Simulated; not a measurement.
# CHMg (doublet): one geometry, many settings at angle C1–Mg2–H3 = 108.9°

Aim: run CHMg (doublet) at one geometry under a spread of methods and options, and see what each costs and gives.

Method: the settings change from run to run; program: unnamed code, Gaussian basis.

29 further runs of the same task are left out: 12 for a known fault of the program, 14 that didn't finish, 3 set aside as unsound or not needed. Runs told in other sessions of the task aren't counted.

## Step 1: The system

The geometry derives from a PBE0/def2-TZVP stationary point (not a proven minimum). One angle is set to the value named; bond lengths are kept.

3 atoms, charge 0, spin multiplicity 2.

Atoms are counted from 1 here; the program's logs count them from 0.

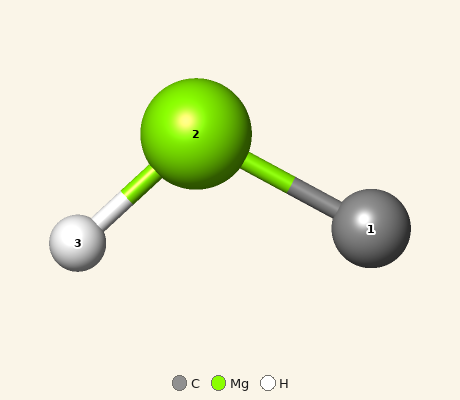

The structure; carbon grey, magnesium green, hydrogen white; atoms are numbered from 1 in the order of the file.

## Step 2: NEVPT2(1,3)/6-31G

in.yaml reads:

```yaml
crystal:
  periodic: [false, false, false]
  atoms:
    - {symbol: C, position_ang: [0.800210, 0.000000, 1.194336]}
    - {symbol: Mg, position_ang: [-0.418967, 0.000000, -0.511736]}
    - {symbol: H, position_ang: [0.567409, 0.000000, -1.892035]}
basis:
  gaussian: {orbitals: 6-31G}
magnetization: {spin_polarized: false, initial_magnetization: 1}
correlation: {method: sc_nevpt2, electrons: outside_noble_gas, active_space: {window: {electrons: 1, orbitals: 3}}}
accuracy: high
```

On the command line:

```bash
> dft run in.yaml --threads 1 --pin off --events-out ev --progress --plain --max-ram 2393MiB
```

What it wrote:

```text
Functional definition: HF
  name "HF"
  cite "Fock, Z. Phys. 61, 126 (1930) doi:10.1007/BF01340294"
  parent pbe
  exchange = exact_x
  correlation = 0
543 factors; integrals over basis functions are off by at most 2.9e-9 eV
mean field evaluation 1: about -6469.7806 eV, gradient 8.0e0 eV
mean field evaluation 2: about -6469.8069 eV, gradient 8.0e0 eV
mean field evaluation 4: about -6470.4935 eV, gradient 1.4e0 eV
mean field evaluation 8: about -6470.5223 eV, gradient 1.2e-3 eV
mean field evaluation 16: about -6468.7164 eV, gradient 5.2e0 eV
mean field evaluation 32: about -6470.4233 eV, gradient 1.2e-4 eV
mean field evaluation 64: about -6470.5084 eV, gradient 7.8e-1 eV
mean field evaluation 96: about -6469.6951 eV, gradient 5.8e-2 eV
mean field evaluation 128: about -6470.4233 eV, gradient 1.7e-4 eV
mean field -6470.52231207 eV, -237.7873090912 hartree, gradient 3.2e-8 eV, S^2 0.750000; 13 other end points of the search recorded, 0 dependent functions left out
reference -6470.52231207 eV, -237.7873090912 hartree; 10, 9 occupied and 14, 15 virtual orbitals, 543 factors
state -6470.52231207 eV, -237.7873090912 hartree
state -6470.52231207 eV, -237.7873090912 hartree; corrected -6472.36171634 eV, -237.8549059513 hartree
WARN: 2 active orbitals are nearly empty or full. The corrections depend on them more than the energy does, and are more stable in an active space without them
Total energy: -6472.36171634 eV, -237.8549059513 hartree
```

It took 1.4 s on 1 thread of Arm Neoverse V2, shared host.

From the report: 2 determinants; active occupations 1.00, 0.00, 0.00. The report marks this result as in doubt.

## Step 3: BCCD(T) on ROHF/6-31G

Changes to in.yaml since step 2:

```diff
@@ -9,3 +9,3 @@
 magnetization: {spin_polarized: false, initial_magnetization: 1}
-correlation: {method: sc_nevpt2, electrons: outside_noble_gas, active_space: {window: {electrons: 1, orbitals: 3}}}
-accuracy: high
+correlation: {method: bccd_t, electrons: all}
+scf: {omitted_lower_state_checks: [cluster_reference]}
```

The command is unchanged.

What it wrote, shortened:

```text
Functional definition: HF
  name "HF"
  cite "Fock, Z. Phys. 61, 126 (1930) doi:10.1007/BF01340294"
  parent pbe
[...]
291 factors; integrals over basis functions are off by at most 1.1e-4 eV
[...]
mean field -6470.52210962 eV, -237.7873016512 hartree, gradient 2.9e-6 eV, S^2 0.750000; 13 other end points of the search recorded, 0 dependent functions left out
reference -6470.52210962 eV, -237.7873016512 hartree; 10, 9 occupied and 14, 15 virtual orbitals, 291 factors
second order -1.94151512 eV of doubles, -0.00957345 eV of singles
cycle   1  -2.39256967 eV  change   -4.4e-1 eV  update   9.4e-2
[...]
cycle  25  -2.77746610 eV  change   -1.7e-6 eV  update   1.8e-5
perturbative correction -0.11258987 eV, -0.0041376014 hartree
Total energy: -6473.41216559 eV, -237.8935092490 hartree
Checks for a lower state left out: cluster_reference
```

Run time: 1.3 s. Hardware: 1 thread of Arm Neoverse V2, shared host.

From the report: correlation -2.8901 eV; largest double amplitude 0.11.

## Step 4: CCSD(T)/6-31G

Changes to in.yaml since step 3:

```diff
@@ -9,3 +9,5 @@
 magnetization: {spin_polarized: false, initial_magnetization: 1}
-correlation: {method: bccd_t, electrons: all}
+hamiltonian: {xc: {name: PBE0}}
+correlation: {method: ccsd_t, electrons: outside_noble_gas}
 scf: {omitted_lower_state_checks: [cluster_reference]}
+output: {forces: true}
```

The command is unchanged.

What it wrote, shortened:

```text
Functional definition: PBE0
  name "PBE0"
  cite "Adamo & Barone, J. Chem. Phys. 110, 6158 (1999) doi:10.1063/1.478522"
  cite "Perdew, Burke & Ernzerhof, Phys. Rev. Lett. 77, 3865 (1996) doi:10.1103/PhysRevLett.77.3865"
  parent pbe
[...]
291 factors; integrals over basis functions are off by at most 1.1e-4 eV
[...]
mean field -6485.06820612 eV, -238.3218608380 hartree, gradient 8.8e-7 eV, S^2 0.750000; 4 other end points of the search recorded, 0 dependent functions left out
6 core orbitals not correlated: weight in the atoms' cores, before any rotation towards them, 1.000 or more for the frozen orbitals, at most 0.000 for the correlated occupied ones
reference -6470.24201205 eV, -237.7770082553 hartree; 4, 3 occupied and 14, 15 virtual orbitals, 291 factors
second order -2.13490832 eV of doubles, -0.17037786 eV of singles
cycle   1  -2.54341978 eV  change   -2.4e-1 eV  update   9.8e-2
[...]
cycle  13  -2.90974901 eV  change   -2.5e-8 eV  update   4.1e-8
perturbative correction -0.11703640 eV, -0.0043010085 hartree
[...]
Total energy: -6473.26879746 eV, -237.8882405675 hartree
Atom 0 at     0.800210     0.000000     1.194336 Å, force     0.612265    -0.000000     1.125978 eV/Å
Atom 1 at    -0.418967     0.000000    -0.511736 Å, force    -0.877839     0.000000    -0.421612 eV/Å
Atom 2 at     0.567409     0.000000    -1.892035 Å, force     0.265574    -0.000000    -0.704366 eV/Å
Dipole moment:    -0.657733    -0.000000     0.062826 e Å
Checks for a lower state left out: cluster_reference
```

Wall time 2.8 s (1 thread of Arm Neoverse V2, shared host).

From the report: correlation -3.0268 eV; T1 0.039; largest double amplitude 0.12. The orbitals are Kohn-Sham ones, so correlation energy and T1 don't compare with those on Hartree-Fock orbitals.

## Step 5: CISD/aug-cc-pVDZ

in.yaml reads:

```yaml
crystal:
  periodic: [false, false, false]
  atoms:
    - {symbol: C, position_ang: [0.800210, 0.000000, 1.194336]}
    - {symbol: Mg, position_ang: [-0.418967, 0.000000, -0.511736]}
    - {symbol: H, position_ang: [0.567409, 0.000000, -1.892035]}
basis:
  gaussian: {orbitals: aug-cc-pVDZ}
magnetization: {spin_polarized: false, initial_magnetization: 1}
correlation: {active_space: {ras: {orbitals: [9, 1, 49], electrons: 19, max_holes: 2, max_particles: 2}, fixed_orbitals: true}}
```

The command is unchanged.

What it wrote, shortened:

```text
Functional definition: HF
  name "HF"
  cite "Fock, Z. Phys. 61, 126 (1930) doi:10.1007/BF01340294"
  parent pbe
[...]
586 factors; integrals over basis functions are off by at most 5.2e-4 eV
[...]
mean field -6471.54815612 eV, -237.8250081644 hartree, gradient 1.1e-6 eV, S^2 0.750000; 14 other end points of the search recorded, 0 dependent functions left out
reference -6471.54815612 eV, -237.8250081644 hartree; 10, 9 occupied and 49, 50 virtual orbitals, 586 factors
state -6475.71581734 eV, -237.9781668895 hartree
Total energy: -6475.71581734 eV, -237.9781668895 hartree
```

Run time: 81 s. Hardware: 1 thread of Arm Neoverse V2, shared host; peak memory 0.31 GiB.

From the report: 267,195 determinants.

## Step 6: The runs in one table

Where basis and cores are those of an earlier FCI/6-31G run (-6473.3707 eV), and the records show the same count of frozen orbitals and kind of state, the miss against it is given; a blank cell means that this couldn't be shown. † marks a result that the program doubts.

| level | correlated | functions | energy (eV) | from FCI (meV) | time |
| --- | --- | --- | --- | --- | --- |
| NEVPT2(1,3)/6-31G † | outside noble gas | 24 | -6472.3617 | 1009.0 | 1.4 s |
| BCCD(T) on ROHF/6-31G | all | 24 | -6473.4122 |  | 1.3 s |
| CCSD(T)/6-31G (on PBE0 orbitals) | outside noble gas | 24 | -6473.2688 | 101.9 | 2.8 s |
| CISD/aug-cc-pVDZ | all | 59 | -6475.7158 |  | 81 s |

## Step 7: What came out

```
quantity                         value
    runs                             4
quickest  BCCD(T) on ROHF/6-31G, 1.3 s
 slowest        CISD/aug-cc-pVDZ, 81 s
```

**Reading.** Total energies in different bases, with other cores or another treatment of relativity can't be set against each other. CISD/aug-cc-pVDZ took 61 times as long as BCCD(T) on ROHF/6-31G; the jobs differ in more than the method. Among the correlated runs with a miss given, it spans +102 to +1009 meV. Cores frozen from Kohn-Sham orbitals shift the total energy.
